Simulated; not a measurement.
## Band gap of WSe2 (layered bulk) (P6_3/mmc) from density functionals to GW

What gap does each level of theory give for WSe2 (layered bulk) (P6_3/mmc), and in what time?

Program: an electronic-structure code. Level of theory: density functionals, hybrids and G0W0, plane waves, PAW. Results are calculated unless marked as measured.

**Experimental background.**

- Gap 1.65 eV: direct gap (A transition); photoreflectance; 295 K; bulk crystal (commercial Bridgman-grown bulk crystal) (“Photoacoustic and modulated reflectance studies of indirect and direct band gap in van der Waals crystals”, 2017, pmc:5684221).

- Gap 1.3 eV: indirect gap, valence band maximum at Gamma to conduction band minimum at Q (between Gamma and K); time-resolved ARPES, 1.59 eV pump and 30 eV probe; bulk crystal (“Time-resolved XUV ARPES with tunable 24–33 eV laser pulses at 30 meV resolution”, 2019, pmc:6684652).

- Gap 1.614 eV: optical gap from dominant PL peak (768 nm); photoluminescence, 532 nm excitation; 300 K; film (about 10 nm thick film by selenisation of sputtered W on SiO2/Si) (“Growth of Large Area WSe2 and Observation of Photogenerated Inversion Layer in DMOS Configuration”, 2024, arxiv:2410.19127).

Report form: the programs' logs are mostly left out.

### Step 1. Starting point

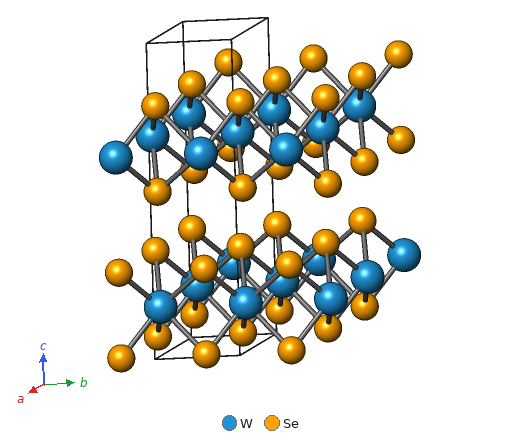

The cell as given, slightly off an axis (tungsten blue, selenium orange). 3×3×1 cells are drawn.

The structure was relaxed with PBEsol-D3(BJ). The runs that relaxed it are not among those shown. Spin-orbit coupling is left out unless a step names it.

The logs state that the PAW files were generated under PBE.

### Step 2. PBEsol on the 12×12×2 mesh

Levels along a band path and on the mesh show where this functional puts the band edges.

This step: DFT, PBEsol, plane waves, PAW; PAW set soft_1.

Input file input.yaml:

```yaml
crystal:
  lattice:
    - [3.2306754271, 0.0, 0.0]
    - [-1.6153377135, 2.7978469912, 0.0]
    - [0.0, 0.0, 12.4136638]
  atoms:
    - { symbol: W, position: [0.3333333333, 0.6666666667, 0.25] }
    - { symbol: Se, position: [0.6666666667, 0.3333333333, 0.3854146476] }
    - { symbol: Se, position: [0.6666666667, 0.3333333333, 0.1145853524] }
    - { symbol: W, position: [0.6666666667, 0.3333333333, 0.75] }
    - { symbol: Se, position: [0.3333333333, 0.6666666667, 0.8854146476] }
    - { symbol: Se, position: [0.3333333333, 0.6666666667, 0.6145853524] }
kpoints:
  mp_grid: { grid: [12, 12, 2] }
  band_path:
    path:
      - [[0.0, 0.0, 0.0], [0.5, 0.0, 0.0], [0.33333333, 0.33333333, 0.0], [0.0, 0.0, 0.0], [0.0, 0.0, 0.5], [0.5, 0.0, 0.5], [0.33333333, 0.33333333, 0.5], [0.0, 0.0, 0.5]]
      - [[0.5, 0.0, 0.5], [0.5, 0.0, 0.0]]
      - [[0.33333333, 0.33333333, 0.5], [0.33333333, 0.33333333, 0.0]]
    npoints: 10
hamiltonian:
  xc: pbesol
  pseudopotentials: { kind: paw, paw: { folder: soft_1 }, xc_functional: pbe }
scf:
  occupations: { method: fermi_dirac, width: 0.02 }
  n_extra_bands: 6
output:
  eigenvalues: true
  forces: true
  stress: true
  write_density: true
  write_potential: true
  elf: true
  volumetric_format: npy
```

The run is started by

```sh
$ dft run input.yaml --threads 3 --pin off --max-ram 92160MiB --backend cuda --events-out ev --progress --plain --runs-dir out --devices 1 --max-vram 13GiB
```

Elapsed: 11 s, on 1 × NVIDIA H100 80GB HBM3 (shared by 6 runs) with 3 threads of AMD EPYC 7R13 (Zen 3), shared host; peak memory 1 GiB; 6.6 s of CPU time.

Numbers from this step:

| Property | Result |
| --- | --- |
| pressure | 4.180 GPa |
| filled bands | 46 |
| gap | 0.7057 eV |
| valence top at | Γ |
| conduction bottom at | k = (0.167, 0.167, 0.000) |
| least direct gap | 1.653 eV |

Over mesh and path the gap is 0.706 eV, from k = Γ to k = (0.167, 0.167, 0.000). The least direct gap found is 1.653 eV, at k = (0.333, 0.333, 0.000). The pressure in this cell is 4 GPa; the cell is kept.

### Step 3. PBEsol+SOC on the 12×12×2 mesh

This run has two-component orbitals with spin-orbit coupling.

This step: DFT, PBEsol with spin-orbit coupling, plane waves, PAW; PAW set soft_1.

Input file input.yaml:

```yaml
crystal:
  lattice:
    - [3.2306754271, 0.0, 0.0]
    - [-1.6153377135, 2.7978469912, 0.0]
    - [0.0, 0.0, 12.4136638]
  atoms:
    - { symbol: W, position: [0.3333333333, 0.6666666667, 0.25] }
    - { symbol: Se, position: [0.6666666667, 0.3333333333, 0.3854146476] }
    - { symbol: Se, position: [0.6666666667, 0.3333333333, 0.1145853524] }
    - { symbol: W, position: [0.6666666667, 0.3333333333, 0.75] }
    - { symbol: Se, position: [0.3333333333, 0.6666666667, 0.8854146476] }
    - { symbol: Se, position: [0.3333333333, 0.6666666667, 0.6145853524] }
kpoints:
  mp_grid: { grid: [12, 12, 2] }
  band_path:
    path:
      - [0.0, 0.0, 0.0]
      - [0.5, 0.0, 0.0]
      - [0.33333333, 0.33333333, 0.0]
      - [0.0, 0.0, 0.5]
      - [0.5, 0.0, 0.5]
      - [0.33333333, 0.33333333, 0.5]
      - [0.1666666667, 0.1666666667, 0.0]
    npoints: 1
hamiltonian:
  xc: pbesol
  pseudopotentials: { kind: paw_fr, paw: { folder: soft_1 }, xc_functional: pbe }
scf:
  occupations: { method: fermi_dirac, width: 0.02 }
  n_extra_bands: 12
magnetization:
  noncollinear: true
  spin_orbit: true
output:
  eigenvalues: true
  forces: true
  stress: true
```

Wall time 17 s (1 × NVIDIA H100 80GB HBM3 (shared by 6 runs) with 3 threads); peak memory 1.1 GiB; 27 s of CPU time.

This step gave:

* pressure: 4.190 GPa
* gap: 0.6405 eV
* valence top at: Γ
* conduction bottom at: k = (0.167, 0.167, 0.000)
* least direct gap: 1.356 eV

Over mesh and listed points the gap is 0.640 eV, from k = Γ to k = (0.167, 0.167, 0.000). The least direct gap found is 1.356 eV, at k = (0.333, 0.333, 0.000). The pressure in this cell is 4 GPa; the cell is kept. PBEsol+SOC against PBEsol: 0.640 − 0.706 = −0.066 eV, with the same mesh, set of files (read in its fully relativistic form for the spin-orbit run) and cutoff, and both edges at the same k points. The spin-orbit run sees mesh and listed points alone, so its gap is an upper bound: the coupling can move an edge off these points, and the change over the zone, its sign included where it is small, is not known.

### Step 4. HSE06 on the 6×6×2 mesh

HSE06 mixes in a quarter of exact exchange at short range.

This step: DFT, HSE06, plane waves, PAW; PAW set soft_1.

input.yaml: that of step 3 with these lines changed.

```diff
@@ -13,3 +13,3 @@
 kpoints:
-  mp_grid: { grid: [12, 12, 2] }
+  mp_grid: { grid: [6, 6, 2] }
   band_path:
@@ -25,13 +25,8 @@
 hamiltonian:
-  xc: pbesol
-  pseudopotentials: { kind: paw_fr, paw: { folder: soft_1 }, xc_functional: pbe }
+  xc: hse06
+  pseudopotentials: { kind: paw, paw: { folder: soft_1 } }
 scf:
-  occupations: { method: fermi_dirac, width: 0.02 }
-  n_extra_bands: 12
-magnetization:
-  noncollinear: true
-  spin_orbit: true
+  occupations: { method: fixed }
+  n_extra_bands: 6
 output:
   eigenvalues: true
-  forces: true
-  stress: true
```

The job ended after 34 s (1 × NVIDIA H100 80GB HBM3 (shared by 6 runs) with 3 threads; peak memory 1.5 GiB; 59 s of CPU time).

Numbers from this step:

```
gap                     : 1.172 eV
valence top at          : Γ
conduction bottom at    : k = (0.167, 0.167, 0.000)
least direct gap        : 2.167 eV
exact-exchange fraction : 0.25
```

Over mesh and listed points the gap is 1.172 eV, from k = Γ to k = (0.167, 0.167, 0.000). The least direct gap found is 2.167 eV, at k = (0.333, 0.333, 0.000). HSE06 against PBEsol: 1.172 − 0.706 = +0.466 eV. The runs also differ in mesh (12×12×2 and 6×6×2), so how much of this comes from the functional alone is not known.

### Step 5. G0W0@PBEsol, 9×9×2 mesh, 468 empty bands, screening to 150 eV, PAW set soft_1 files

G0W0 replaces the xc potential by a self-energy built once from the orbitals of the start. Levels are corrected in the window of bands that the input names, at points of the mesh.

This step: G0W0 on PBEsol, plane waves, PAW; PAW set soft_1.

Input file input.yaml:

```yaml
crystal:
  lattice:
    - [3.2306754271, 0.0, 0.0]
    - [-1.6153377135, 2.7978469912, 0.0]
    - [0.0, 0.0, 12.4136638]
  atoms:
    - { symbol: W, position: [0.3333333333, 0.6666666667, 0.25] }
    - { symbol: Se, position: [0.6666666667, 0.3333333333, 0.3854146476] }
    - { symbol: Se, position: [0.6666666667, 0.3333333333, 0.1145853524] }
    - { symbol: W, position: [0.6666666667, 0.3333333333, 0.75] }
    - { symbol: Se, position: [0.3333333333, 0.6666666667, 0.8854146476] }
    - { symbol: Se, position: [0.3333333333, 0.6666666667, 0.6145853524] }
kpoints:
  mp_grid: { grid: [9, 9, 2] }
hamiltonian:
  xc: pbesol
  pseudopotentials: { kind: paw, paw: { folder: soft_1 }, xc_functional: pbe }
scf:
  occupations: { method: fixed }
gw:
  n_empty_bands: 468
  ecut_chi: 150.0
  qp_bands: [v2, c2]
  qp_kpoints: band_edges
  screening: { model: contour_deformation }
```

The job ended after 2.2 min (1 × NVIDIA H100 80GB HBM3 (shared by 6 runs) with 3 threads; peak memory 2.5 GiB).

This step gave:

- bands summed: 514
- RPA ε∞ on this mesh (eigenvalues): 9.734, 15.43, 15.43
- plane waves in the screening matrix: 463
- G0W0 gap over the corrected points: 1.134 eV
- k of the valence top: 0, 0, 0
- k of the conduction bottom: 0.1111, 0.2222, 0
- starting gap on the mesh: 0.8254 eV
- Z at the valence top: 0.7625
- Z at the conduction bottom: 0.7711
- least direct G0W0 gap over the corrected points: 1.994 eV

Over 16 of 24 irreducible mesh points the G0W0 gap is 1.134 eV, from k = Γ to k = (0.111, 0.222, 0.000). The PBEsol gap of this run on the mesh is 0.825 eV. The two states that bound the G0W0 gap lie that far apart at the start, so the correction of the gap is 1.134 − 0.825 = +0.309 eV.

### Step 6. Gap and time by level

Each gap is the least one over the points named; times are wall times on shared hosts, not benchmarks. A G0W0 time includes the run's own self-consistent start. Runs with listed points see these and the mesh alone, so an edge that moves elsewhere is missed. Rows marked * are further runs, not shown as steps, whose inputs differ from the G0W0 step on the same start in the columns given; solver thresholds can differ too.

| level | mesh | files, cutoff | bands summed, screening | points | gap (eV) | valence top | conduction bottom | least direct gap (eV) | time |
| --- | --- | --- | --- | --- | --- | --- | --- | --- | --- |
| PBEsol | 12×12×2 | soft_1 PAW, 420 eV | - | mesh and path | 0.706 | Γ | (0.167, 0.167, 0.000) | 1.653 | 11 s |
| PBEsol+SOC | 12×12×2 | soft_1 PAW, 420 eV | - | mesh and listed points | 0.640 | Γ | (0.167, 0.167, 0.000) | 1.356 | 17 s |
| HSE06 | 6×6×2 | soft_1 PAW, 420 eV | - | mesh and listed points | 1.172 | Γ | (0.167, 0.167, 0.000) | 2.167 | 34 s |
| G0W0@PBEsol* | 9×9×2 | soft_1 PAW, 420 eV | 164, 60 eV | 16 of 24 irreducible mesh points | 1.035 | Γ | (0.111, 0.222, 0.000) | 1.876 | 53 s |
| G0W0@PBEsol | 9×9×2 | soft_1 PAW, 420 eV | 514, 150 eV | 16 of 24 irreducible mesh points | 1.134 | Γ | (0.111, 0.222, 0.000) | 1.994 | 2.2 min |

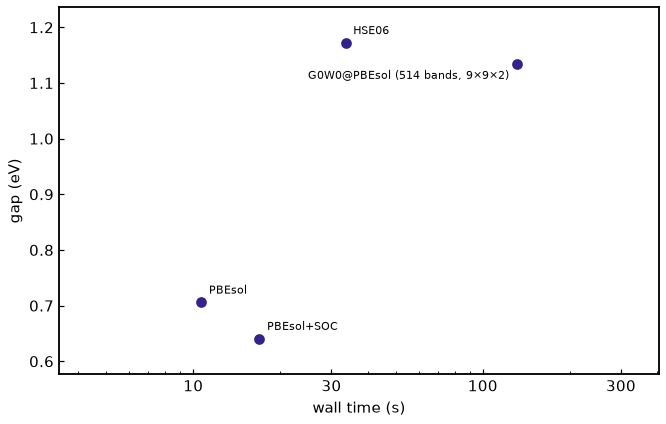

Gap against wall time for the runs shown as steps.

Computed less measured, in eV, for the reports listed at the start; nothing is added to the computed values:

```csv
row,computed (eV),1.65 eV (2017),1.3 eV (2019),1.614 eV (2024)
"PBEsol, gap",0.706,−0.944,−0.594,−0.908
"PBEsol+SOC, gap",0.640,−1.010,−0.660,−0.974
"HSE06, gap",1.172,−0.478,−0.128,−0.442
"G0W0@PBEsol (514 bands, 9×9×2), gap",1.134,−0.516,−0.166,−0.480
"G0W0@PBEsol (514 bands, 9×9×2), least direct gap",1.994,+0.344,+0.694,+0.380
```

### Step 7. What came out

```json
{"PBEsol, over mesh and path": "0.706 eV", "PBEsol+SOC, over mesh and listed points": "0.640 eV", "HSE06, over mesh and listed points": "1.172 eV", "G0W0@PBEsol (514 bands, 9×9×2), over 16 of 24 irreducible mesh points": "1.134 eV", "known limits": "finite bands, screening cutoff and k mesh; no spin-orbit coupling in G0W0"}
```

What this shows: The rows run from 0.640 eV (PBEsol+SOC) to 1.172 eV (HSE06). They differ in mesh, bands and screening cutoff of G0W0 and the points over which the gap was sought as well as in level, so only pairs that share these are like for like. PBEsol+SOC against PBEsol: 0.640 − 0.706 = −0.066 eV, with the same mesh, set of files (read in its fully relativistic form for the spin-orbit run) and cutoff, and both edges at the same k points. The spin-orbit run sees mesh and listed points alone, so its gap is an upper bound: the coupling can move an edge off these points, and the change over the zone, its sign included where it is small, is not known. G0W0@PBEsol (514 bands, 9×9×2) moves the gap of its own start on the mesh by 1.134 − 0.825 = +0.309 eV, between the same two levels. Over mesh and path, PBEsol puts the conduction bottom at k = (0.167, 0.167, 0.000), where no G0W0 correction was computed. The G0W0 gap over the whole zone is therefore not known from this run; at its settings it can only be equal to or under the 1.134 eV found, and no correction is carried over from another point. For the start itself the gap is 0.706 eV over mesh and path and 0.825 eV on the mesh of the G0W0 run, in runs that differ in mesh (12×12×2 and 9×9×2). What spin-orbit coupling does to the G0W0 levels was not computed, so no sum with the G0W0 gap is formed. Against experiment, G0W0@PBEsol (514 bands, 9×9×2) at 1.134 eV lies −0.516 eV from 1.65 eV (2017), −0.166 eV from 1.3 eV (2019) and −0.480 eV from 1.614 eV (2024). The reports themselves run from 1.3 eV to 1.65 eV. The differences hold parts that these runs do not separate: finite bands, cutoffs and mesh, points of the zone that were not corrected, the start of G0W0, spin-orbit coupling missing from it, static nuclei, no electron-hole attraction, a cell that is not a measured one, and what each experiment reads as the gap. How much each gives is not known from the steps shown. For G0W0@PBEsol: from 164 bands and 60 eV to 514 bands and 150 eV the gap moves by 1.134 − 1.035 = +0.099 eV; bands and screening cutoff rise together, so their parts are not told apart. Two runs can't test a law of convergence, so the limit is not known. The G0W0 runs are scalar-relativistic. No pair of G0W0 runs that differ in the mesh alone is shown (9×9×2 is a supercell whose nearest images lie 25 Å apart), so the error from the mesh is not known here. G0W0 is shown with one set of atomic data (soft_1 PAW), so the error from the files is not known here.

[Paths, hosts, dates, memory and timing lines, banners, echoed tables and standing remarks are left out of the program output.]

[Logs are printed without paths, hosts, clocks, repeated set-up lines and the standing remarks that a program may print on its own settings, such as how far it seeks lower states.]

[Runs of the session that timed out or met a known fault of the program may be left out.]

[Cells called generated may have been cut or substituted from an entry of the Crystallography Open Database or the Materials Project.]

[Hosts, paths, dates, database ids (printed as entryN), source tags and the programs' standing remarks are cut or masked in the printed files.]

[Where an RPA ε∞ is given, it is that of the G0W0 mesh and is not shown converged in it. Names of k-points follow the symmetry that the program found, which can be lower than the space group named. Band edges on a path are those of the sampled points; other points can move an edge, and change direct to indirect where valleys lie close.]

[Hybrid gaps are those of their k-mesh and are not shown converged in it.]
